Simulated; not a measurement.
# GaCF (singlet): geometry optimisation

Aim: relax a generated start of GaCF (singlet) and see which bonds hold.

Method: RKS PBE0/def2-TZVP; program: unnamed code, Gaussian basis.

### Step 1. Starting geometry

3 atoms, charge 0, spin multiplicity 1.

Atoms are counted from 1 here; the program's logs count them from 0.

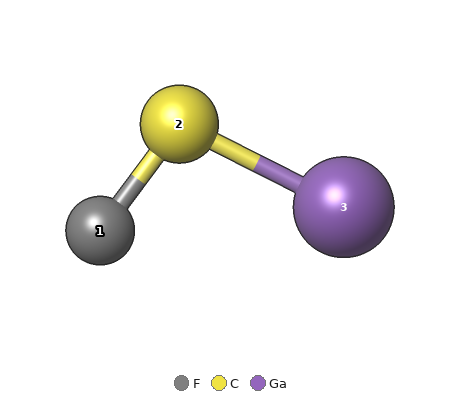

As it starts; fluorine grey, carbon yellow, gallium purple; atoms are numbered from 1 in the order of the file.

The start was built by rule and, where that kept it together, relaxed with GFN2-xTB. Sticks and bond lists go by distance. No spin-orbit coupling is included. 

### Step 2. The run

File in.yaml:

```yaml
crystal:
  periodic: [false, false, false]
  atoms:
    - {symbol: F, position_ang: [-1.889770, -0.185804, -0.002283]}
    - {symbol: C, position_ang: [-0.988444, 0.880962, 0.007283]}
    - {symbol: Ga, position_ang: [0.685204, -0.101128, -0.000633]}
basis:
  gaussian: {orbitals: def2-TZVP}
hamiltonian: {xc: pbe0}
relax: {f_tol: 0.004, max_steps: 80}
```

Launch:

```
> dft run in.yaml --threads 1 --pin off --events-out ev --progress --plain --max-ram 2176MiB
```

What it wrote:

```text
Functional definition: PBE0
  name "PBE0"
  cite "Adamo & Barone, J. Chem. Phys. 110, 6158 (1999) doi:10.1063/1.478522"
  cite "Perdew, Burke & Ernzerhof, Phys. Rev. Lett. 77, 3865 (1996) doi:10.1103/PhysRevLett.77.3865"
  parent pbe
  parameter a = 0.25
  parameter kappa = 0.804
  parameter beta = 0.06672455060314922
  exchange = (1 - a)*pbe_x(kappa = kappa, mu = beta*pi^2/3) + a*exact_x
  correlation = pbe_c(beta = beta)
749 factors; their error is unknown
mean field evaluation 1: about -56109.5833 eV, gradient 5.1e1 eV
mean field evaluation 2: about -56061.2506 eV, gradient 1.3e2 eV
mean field evaluation 4: about -56116.7780 eV, gradient 1.5e1 eV
mean field evaluation 8: about -56117.1310 eV, gradient 8.9e-2 eV
mean field evaluation 16: about -56117.3334 eV, gradient 2.8e-5 eV
mean field evaluation 32: about -56117.3610 eV, gradient 1.9e-5 eV
mean field -56117.36101300 eV, -2062.2749795142 hartree, gradient 5.1e-6 eV, S^2 0.000000; 4 other end points of the search recorded, 0 dependent functions left out
the calculation of the forces begins
reference -56117.36103368 eV, -2062.2749802743 hartree; 23, 23 occupied and 87, 87 virtual orbitals, 749 factors
relax step   1: F+E_penalty+E_count = -56117.36101300 eV  Δ(F+E_penalty+E_count) = +0.000e0 eV  max|allowed force component| = 1.885e0 eV/Å  Δτ_max = 0.0000 Å  (144 SCF iters, accepted)
these checks for a lower state are left out or cut short: starts, cluster_reference, orbital_swaps, neighbouring_geometries, increment
749 factors; their error is unknown
mean field evaluation 64: about -56117.5401 eV, gradient 2.3e-5 eV
mean field -56117.54006817 eV, -2062.2815596706 hartree, gradient 4.1e-7 eV, S^2 0.000000; 0 other end points of the search recorded, 0 dependent functions left out
the calculation of the forces begins
reference -56117.54008904 eV, -2062.2815604374 hartree; 23, 23 occupied and 87, 87 virtual orbitals, 749 factors
relax step   2: F+E_penalty+E_count = -56117.54006817 eV  Δ(F+E_penalty+E_count) = -1.791e-1 eV  max|allowed force component| = 1.576e0 eV/Å  Δτ_max = 0.0861 Å  (88 SCF iters, accepted)
these checks for a lower state are left out or cut short: starts, cluster_reference, orbital_swaps, neighbouring_geometries, increment
749 factors; their error is unknown
mean field -56116.53354779 eV, -2062.2445707286 hartree, gradient 8.8e-8 eV, S^2 0.000000; 0 other end points of the search recorded, 0 dependent functions left out
the calculation of the forces begins
reference -56116.53356797 eV, -2062.2445714701 hartree; 23, 23 occupied and 87, 87 virtual orbitals, 749 factors
relax step   3: F+E_penalty+E_count = -56116.53354779 eV  Δ(F+E_penalty+E_count) = +1.007e0 eV  max|allowed force component| = 1.364e1 eV/Å  Δτ_max = 0.1948 Å  (118 SCF iters, rejected (line search))
these checks for a lower state are left out or cut short: starts, cluster_reference, orbital_swaps, neighbouring_geometries, increment
749 factors; their error is unknown
mean field evaluation 96: about -56117.2241 eV, gradient 1.2e1 eV
mean field -56117.72186296 eV, -2062.2882405057 hartree, gradient 7.9e-8 eV, S^2 0.000000; 0 other end points of the search recorded, 0 dependent functions left out
the calculation of the forces begins
reference -56117.72188385 eV, -2062.2882412733 hartree; 23, 23 occupied and 87, 87 virtual orbitals, 749 factors
relax step   4: F+E_penalty+E_count = -56117.72186296 eV  Δ(F+E_penalty+E_count) = -1.818e-1 eV  max|allowed force component| = 1.225e0 eV/Å  Δτ_max = 0.0950 Å  (111 SCF iters, accepted)
these checks for a lower state are left out or cut short: starts, cluster_reference, orbital_swaps, neighbouring_geometries, increment
749 factors; their error is unknown
mean field evaluation 128: about -56117.8226 eV, gradient 4.0e-4 eV
mean field -56117.82262362 eV, -2062.2919433916 hartree, gradient 5.8e-8 eV, S^2 0.000000; 0 other end points of the search recorded, 0 dependent functions left out
the calculation of the forces begins
reference -56117.82264409 eV, -2062.2919441439 hartree; 23, 23 occupied and 87, 87 virtual orbitals, 749 factors
relax step   5: F+E_penalty+E_count = -56117.82262362 eV  Δ(F+E_penalty+E_count) = -1.008e-1 eV  max|allowed force component| = 6.487e-1 eV/Å  Δτ_max = 0.0999 Å  (107 SCF iters, accepted)
these checks for a lower state are left out or cut short: starts, cluster_reference, orbital_swaps, neighbouring_geometries, increment
749 factors; their error is unknown
mean field -56117.84685453 eV, -2062.2928338612 hartree, gradient 6.1e-6 eV, S^2 0.000000; 0 other end points of the search recorded, 0 dependent functions left out
the calculation of the forces begins
reference -56117.84687475 eV, -2062.2928346044 hartree; 23, 23 occupied and 87, 87 virtual orbitals, 749 factors
relax step   6: F+E_penalty+E_count = -56117.84685453 eV  Δ(F+E_penalty+E_count) = -2.423e-2 eV  max|allowed force component| = 3.802e-1 eV/Å  Δτ_max = 0.0633 Å  (56 SCF iters, accepted)
these checks for a lower state are left out or cut short: starts, cluster_reference, orbital_swaps, neighbouring_geometries, increment
749 factors; their error is unknown
mean field evaluation 160: about -56117.8498 eV, gradient 5.4e-5 eV
mean field -56117.84982620 eV, -2062.2929430682 hartree, gradient 8.6e-6 eV, S^2 0.000000; 0 other end points of the search recorded, 0 dependent functions left out
the calculation of the forces begins
reference -56117.84984636 eV, -2062.2929438090 hartree; 23, 23 occupied and 87, 87 virtual orbitals, 749 factors
relax step   7: F+E_penalty+E_count = -56117.84982620 eV  Δ(F+E_penalty+E_count) = -2.972e-3 eV  max|allowed force component| = 7.932e-2 eV/Å  Δτ_max = 0.0167 Å  (49 SCF iters, accepted)
these checks for a lower state are left out or cut short: starts, cluster_reference, orbital_swaps, neighbouring_geometries, increment
749 factors; their error is unknown
mean field -56117.85036767 eV, -2062.2929629669 hartree, gradient 6.0e-6 eV, S^2 0.000000; 0 other end points of the search recorded, 0 dependent functions left out
the calculation of the forces begins
reference -56117.85038781 eV, -2062.2929637069 hartree; 23, 23 occupied and 87, 87 virtual orbitals, 749 factors
relax step   8: F+E_penalty+E_count = -56117.85036767 eV  Δ(F+E_penalty+E_count) = -5.415e-4 eV  max|allowed force component| = 2.475e-2 eV/Å  Δτ_max = 0.0101 Å  (50 SCF iters, accepted)
these checks for a lower state are left out or cut short: starts, cluster_reference, orbital_swaps, neighbouring_geometries, increment
749 factors; their error is unknown
mean field evaluation 192: about -56117.8504 eV, gradient 2.1e-5 eV
mean field -56117.85040216 eV, -2062.2929642343 hartree, gradient 5.3e-6 eV, S^2 0.000000; 0 other end points of the search recorded, 0 dependent functions left out
the calculation of the forces begins
reference -56117.85042230 eV, -2062.2929649742 hartree; 23, 23 occupied and 87, 87 virtual orbitals, 749 factors
relax step   9: F+E_penalty+E_count = -56117.85040216 eV  Δ(F+E_penalty+E_count) = -3.449e-5 eV  max|allowed force component| = 1.677e-3 eV/Å  Δτ_max = 0.0026 Å  (50 SCF iters, accepted)
749 factors; their error is unknown
mean field evaluation 224: about -56117.8504 eV, gradient 2.3e-2 eV
mean field -56117.85040216 eV, -2062.2929642343 hartree, gradient 5.3e-6 eV, S^2 0.000000; 2 other end points of the search recorded, 0 dependent functions left out
the calculation of the forces begins
reference -56117.85042230 eV, -2062.2929649742 hartree; 23, 23 occupied and 87, 87 virtual orbitals, 749 factors
Total energy: -56117.85042230 eV, -2062.2929649742 hartree
Atom 0 at    -2.148902     0.025436    -0.000544 Å, force    -0.000481    -0.000369    -0.000003 eV/Å
Atom 1 at    -0.972746     0.543939     0.004368 Å, force    -0.001197     0.000924     0.000008 eV/Å
Atom 2 at     0.928638     0.024655     0.000544 Å, force     0.001677    -0.000555    -0.000004 eV/Å
Dipole moment:     0.173905    -0.010702    -0.000031 e Å
```

Wall time 43 s (1 thread of Intel Xeon Platinum 8488C, shared host); peak memory 0.25 GiB.

Step by step: (the energy doesn't fall at every step)

```csv
step,energy from step 1 (eV),largest force component (eV/Å)
1,0.0000,1.8848
2,-0.1791,1.5761
3,0.8275,13.6375
4,-0.3608,1.2247
5,-0.4616,0.6487
6,-0.4858,0.3802
7,-0.4888,0.0793
8,-0.4894,0.0247
9,-0.4894,0.0017
```

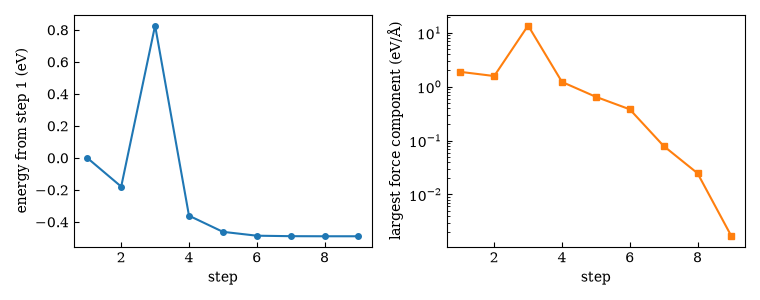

Energy and largest force along the relaxation.

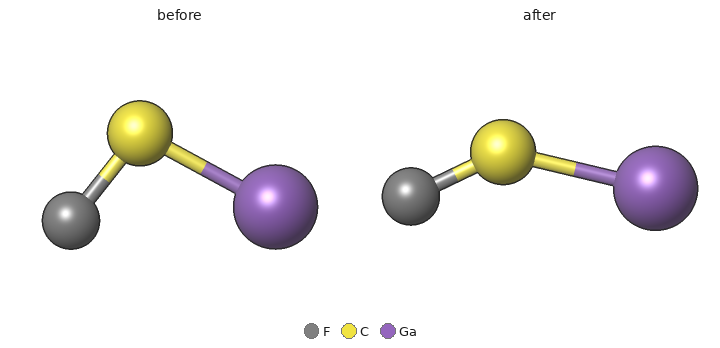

Before and after, at one scale.

Close pairs (by a distance rule), those that changed most:

| bond | before (Å) | after (Å) | change (Å) |
| --- | --- | --- | --- |
| F1–C2 | 1.397 | 1.285 | -0.111 |
| C2–Ga3 | 1.941 | 1.971 | +0.030 |

Mulliken charges at the end point, from the report:

| atom | value (e) |
| --- | --- |
| F1 | -0.05 |
| C2 | -0.05 |
| Ga3 | 0.11 |

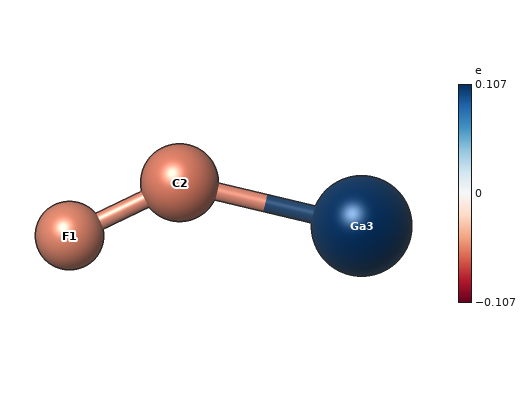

Mulliken charges at the end point, from the report, as colours on the atoms.

At the end: Bond lengths: F1–C2 1.285 Å, C2–Ga3 1.971 Å. Angles: F1–C2–Ga3 140.9°.

### Step 3. Outcome

| quantity | value |
| --- | --- |
| steps | 9 |
| energy gained | 0.489 eV |
| shift from the start (rms) | 0.317 Å |
| total energy | -56117.8504 eV |
| dipole moment | 0.84 D |

In words: The bonds of the start are those of the end. F1–C2 went from 1.397 to 1.285 Å. No vibrations were run, so this is a stationary point, not a proven minimum, and this spin need not be the ground state's.
